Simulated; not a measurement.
## Single-point calculation, with input and output: C

C (R-3m, 4 atoms in the cell), computed with DFT, PBEsol, PAW, plane waves, scalar-relativistic, no spin polarisation.

The structure derives from an entry of the Crystallography Open Database. It belongs to a series of runs on one base structure; here: default SCF settings.

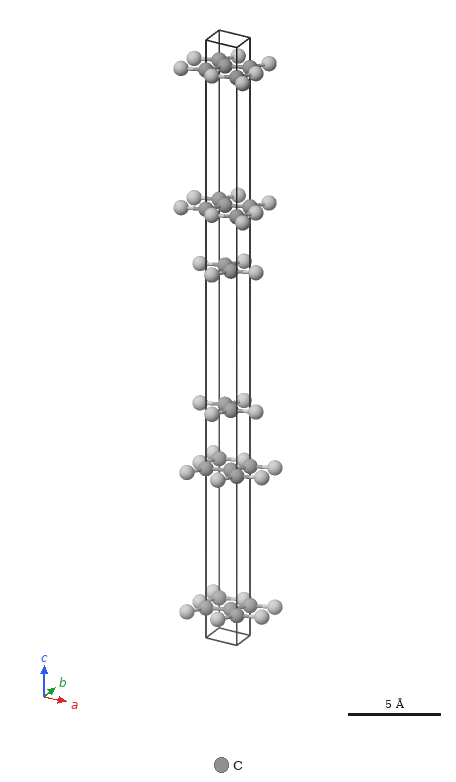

Figure 1. The structure (ball-and-stick view of the cell 3 times as large as that of the calculation, set on its symmetry axes, seen slightly off an axis; neighbours outside the cell are drawn fainter). An atom can appear more than once, as a periodic image.

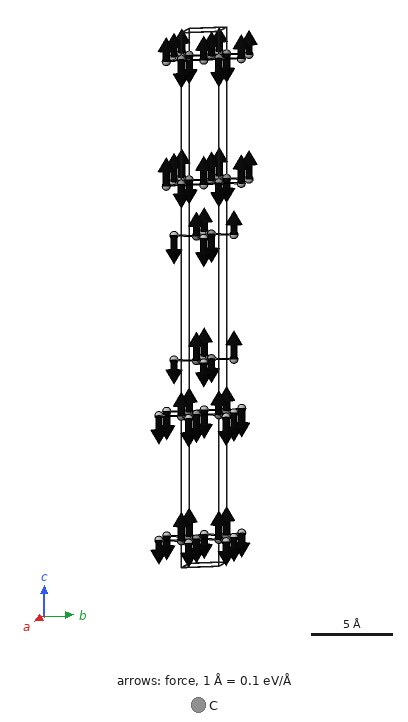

Figure 2. Forces on the atoms as black arrows (ball-and-stick view of the cell 3 times as large as that of the calculation, set on its symmetry axes, seen slightly off an axis; neighbours outside the cell are drawn fainter). The largest act on C1, C2 (0.18 eV/Å); C3, C4 (0.15 eV/Å). Atoms are counted from 1 in the order of the input and aren't labelled in the picture. The geometry is not a stationary point of this energy.

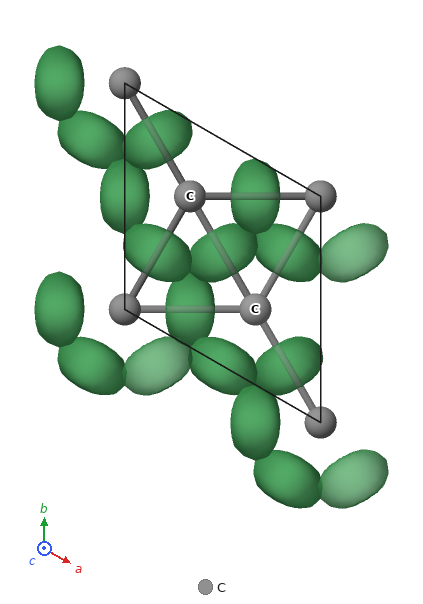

Figure 3. Isosurface of the electron localisation function at 0.8 (green), seen along the c axis. Only the valence region is drawn (cores and ρ < 0.01 e/Å³ removed). Sticks mark near contacts. The outline is the cell set on symmetry axes. The ELF exceeds this value in 18 regions between bonded C–C atoms (shared pairs), counted in one cell of 12 atoms.  Values along the shortest contacts: Core electrons are frozen (PAW), so the fields are smoothed inside the atomic spheres.

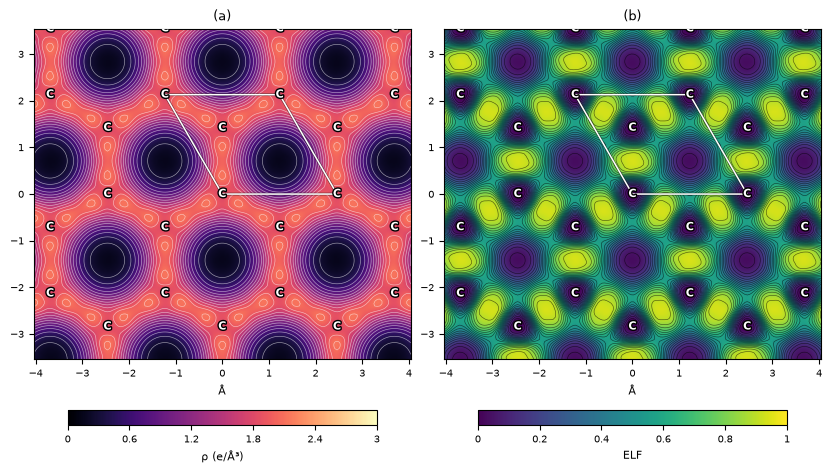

Figure 4. (a) valence pseudo-density; (b) ELF on the (001) plane of the conventional cell. Atoms in the plane: C. Away from the nuclei the density in this plane falls to 0.16 e/Å³ at its lowest.

These pictures come from the run below.

### Input file
```yaml
crystal:
  lattice:
    - [1.22999946, 0.71014052, 11.15]
    - [-1.22999946, 0.71014052, 11.15]
    - [0.0, -1.42028104, 11.15]
  atoms:
    - { symbol: C, position: [0.05, 0.05, 0.05] }
    - { symbol: C, position: [0.95, 0.95, 0.95] }
    - { symbol: C, position: [0.283, 0.283, 0.283] }
    - { symbol: C, position: [0.717, 0.717, 0.717] }
hamiltonian:
  xc: pbesol
  pseudopotentials: { kind: paw }
basis:
  ecutwfc: 420
kpoints:
  mp_grid: { grid: [9, 9, 9] }
scf:
  occupations: { method: fermi_dirac, width: 0.1 }
  lower_state_search: "off"
output:
  forces: true
  stress: true
  write_density: true
  write_potential: true
  elf: true
  volumetric_format: npy
```

Command:
```bash
dft run input.yaml --threads 2 --pin off --max-ram 5120MiB --backend cpu --events-out ev --progress --plain --runs-dir out
```

### What the program printed
```
basis.fft_grid_basis auto: the FFT boxes are laid along the combinations [[1, -1, 0], [0, 1, 0], [0, -1, 1]] of the cell's own vectors, 2.460, 11.240 and 2.460 Å long. The dense box has 18×80×18 points. Along the cell's own vectors, as sized, it would have 80×80×80, 19.75 times as many. [...]
Engine: dft, aarch64-unknown-linux-gnu
Pseudopotentials: kind: paw
Pseudopotential: C, paw, valence charge 4, recommended cutoff 420 eV (normal), C.paw
Functional definition: PBEsol
  exchange = pbesol_x
  correlation = pbesol_c
Crystal: 4 atoms, lattice volume = 58.435 Å³
Basis set: ecut = 420 eV, 1117 PW (Γ), FFT grids on a1−a2, a2, −a2+a3, exchange–correlation on 36×160×36 points (8 copies of the dense FFT grid, shifted against one another)
Bands: 12, of which v1, the nominal top of the filled ones, is band 8 counted from 1 (7 counted from 0)
Symmetry: 12 space group operations
Space group: R-3m (ITA 166), of the structure as read, at distance tolerance 3.9e-5 Å
k-points: 85 of 729
Non-local potential: C, projectors of the file, l = 0: 2, l = 1: 2, l = 2: 1
PAW form: soft (Blöchl's): semilocal exchange-correlation on the pseudo side does not see the compensation charge
PAW frozen core: C, regenerated for the run's functional, and the local potential with it (the file was generated under x = pbe(κ = 0.804, μ = 0.2195149727645171), c = pbe(β = 0.06672455060314922))
PAW one-centre angular grid: C, 110 points (default); XC on 64 Gauss nodes
Initial density: superposition of atomic densities (neutral atoms: chi_scale 0, normalization atom), corrected by the library's trained network
Initial wavefunctions: pseudopotential atomic-orbital guess
Functional: x = pbesol(κ = 0.804, μ = 0.12345679012345678), c = pbesol(β = 0.046)
SCF iter   1: F=—  HF=-986.733725 eV  |F-HF|=—  |Δ(HF+E_count)|=         —  Δρ=2.99e-3  dr2=5.33e-3  ethr=1.77e-3  ⟨swp⟩=5.8  Hψ=6274  notcnv=0
preconditioner: auto → LDOS  [metal: Δε(μ)=0.369 eV  Ē_g=15.251 eV  σ=0.100 eV  W_gap=0.48  n_scr=6 (ndim 8)  ℏωp=19.4 eV  f_vac=0.397  D(μ)=0.27/eV (n_scr^D=2)  β→1.0]
SCF iter   2: F=—  HF=-986.736835 eV  |F-HF|=—  |Δ(HF+E_count)|=   3.11e-3  Δρ=1.51e-3  dr2=4.74e-3  ethr=3.33e-5  ⟨swp⟩=2.2  Hψ=2611  notcnv=0
SCF iter   3: F=—  HF=-986.735527 eV  |F-HF|=—  |Δ(HF+E_count)|=   1.31e-3  Δρ=3.99e-4  dr2=2.16e-4  ethr=2.96e-5  ⟨swp⟩=2.1  Hψ=1668  notcnv=0
SCF iter   4: F=—  HF=-986.735529 eV  |F-HF|=—  |Δ(HF+E_count)|=   1.97e-6  Δρ=6.92e-5  dr2=2.94e-6  ethr=1.35e-6  ⟨swp⟩=2.2  Hψ=1637  notcnv=0
SCF iter   5: F=—  HF=-986.735541 eV  |F-HF|=—  |Δ(HF+E_count)|=   1.13e-5  Δρ=1.95e-5  dr2=1.78e-7  ethr=1.84e-8  ⟨swp⟩=2.2  Hψ=1640  notcnv=0
SCF iter   6: F=-986.735541 eV  HF=-986.735541 eV  |F-HF|=2.50e-8  |Δ(HF+E_count)|=   2.97e-8  Δρ=8.51e-6  dr2=3.51e-8  ethr=6.25e-10  ⟨swp⟩=12.4  Hψ=8191  notcnv=0
SCF 1 converged in 6 iterations: F = -986.735541 eV  dr2 = 3.51e-8
  greatest PAW one-centre occupation: 0.672 electrons in one spin orbital (limit 2), on the C atom at site 1 (counted from 0), in its partial waves of l = 0
WARN: The output density's exchange-correlation potential varies sharply where the density is thin. Do not read a vacuum level from v_tot or v_xc, or from such a field of the output density. On a cell that repeats whose density bears no net charge and no dipole along the vacuum's axis use v_es (v_loc + v_h of the components); under efield.dipole_correction with no amplitude use v_es + v_field, which holds any external_charges[].barrier, or the levels of the report's work_function block, which leave it out; under a non-zero efield.amplitude the vacuum is tilted and has no level; on a cell that repeats and bears such a dipole with no correction it is tilted too, and efield.dipole_correction with no amplitude gives each side of its ramp a level where efield: is served; in a cell that repeats whose density bears a net charge (total_charge, or a fill off its count) it is curved and has none; of a slab under crystal.periodic whose density bears no net charge use v_es, which has a level on each side, short of where the two are joined; of another it falls or rises all the way out and has none; of a slab beside external_charges read slab_vacuum_level instead, which it has where they leave it neutral. The grid or the basis barely resolves most such structure, and the values can differ between equally converged runs; as a rule a tighter scf.convergence.dr2_threshold does not remove it. Where the density itself ripples (under the LDA too) a higher basis.ecutwfc lessens it. The files hold the spikes' plane waves up to the density's cutoff. Files: v_tot_of_output_density and the like, and their columns of v_z.tsv (output.write_potential); v_xc_of_output_density and the like, and their columns of v_comp_z.tsv (output.write_potential_components). Measured: with its Gaussian average of σ = 0.25 Å subtracted twice, the exchange-correlation potential is over 0.1 eV at 2748 of the grid points where the equally averaged density (valence and model cores) is under 1e-3 e/Å³, and 1.20 eV at the most among them, at an averaged density of 1.8e-5 e/Å³. The input density's (outcome.potential() and, of a run that writes arrays, v_tot and v_xc) is over 0.1 eV, so measured, at 2873 points of its own thin density, 1.36 eV at the most. See output.write_potential in the manual, Limitations
SCF converged after 6 iterations
Free energy (F): -986.735541 eV
Harris-Foulkes:  -986.735541 eV  (|F-HF|=2.50e-8)
Internal energy: -986.727408 eV  (E = F + TS)
E sigma→0 (E₀):  -986.731474 eV
Entropy (-TS):   -0.008133 eV (-2.033 meV/atom)
Fermi energy:    2.467790 eV
--- Per-component energies (eV) ---
  E_band       = -106.720387
  E_kinetic    = 363.175147
  E_local      = -2332.205300  (includes V_loc(G=0)·N_el)
  E_nonlocal   = 109.634955
  E_hartree    = 1008.491759
  E_xc         = -190.315232
  E_vxc        = -236.518572  (∫ρ·V_xc dr)
  E_paw        = -381.909242  (= ΣΔE_a)
  E_vpaw       = -27.789044  (= ΣTr[D̂ρ^β])
  E_aug_tail   = 0.000032  (compensation charges beyond the density's cutoff)
  E_ewald      = 436.316071
  E_core_change = 0.084402  (= ΣΔE_core)
  E_smearing   = -0.008133  (= −TS)
  E_closure    = -0.000000  (closes the sum)
  Σ components = -986.735541   (vs F -986.735541, Δ=0.00e0)
--- Forces (eV/Å), atoms counted from 1 ---
  atom   1  C      0.00000000     0.00000000     0.18257519
  atom   2  C     -0.00000000    -0.00000000    -0.18257519
  atom   3  C      0.00000000     0.00000000     0.15438767
  atom   4  C     -0.00000000    -0.00000000    -0.15438767
  max |Σ_I F_I| component: 0.00e0 eV/Å
--- Stress (GPa, compression-positive) ---
       -0.282200      -0.000000      -0.000000
       -0.000000      -0.282200      -0.000000
       -0.000000      -0.000000       0.247802
  P = ⅓ Tr σ = -0.1055 GPa (-1.055 kbar)
--- Band table (eV; the first three rows and the last of 85) ---
  k-point 0: bands = ["-17.1337", "-16.9794", "-5.7099", "-4.7118", "-0.5215", "-0.5215", "-0.5119", "-0.5119", "5.6646", "7.5764", "8.5913", "10.8175"]
  k-point 1: bands = ["-16.8396", "-16.6882", "-5.3538", "-4.3670", "-1.6466", "-1.6250", "-1.1063", "-1.0898", "6.0622", "7.9374", "8.9696", "10.8769"]
  k-point 2: bands = ["-15.9632", "-15.8199", "-4.3017", "-4.2172", "-4.1731", "-3.3518", "-2.2798", "-2.2571", "7.2520", "9.0074", "9.9960", "10.3849"]
  k-point 84: bands = ["-16.8396", "-16.6882", "-5.3534", "-4.3677", "-1.6467", "-1.6249", "-1.1062", "-1.0899", "6.4392", "6.9262", "10.4134", "10.8560"]
```

### Summary

- outcome: converged
- space group (tolerance 0.01 Å): R-3m (166)
- electrons treated: 16
- free energy: −986.7355 eV
- Fermi energy: 2.468 eV
- pressure: −0.11 GPa
- largest force (length of the vector): 0.183 eV/Å
- hardware: 2 threads of Arm Neoverse V1, 24 GiB of memory available, shared host
- wall time: 3 s (CPU time 5.8 s)
- peak memory: 0.34 GiB

### Remarks

Warnings of the run: the exchange-correlation potential is rough where the density is thin.
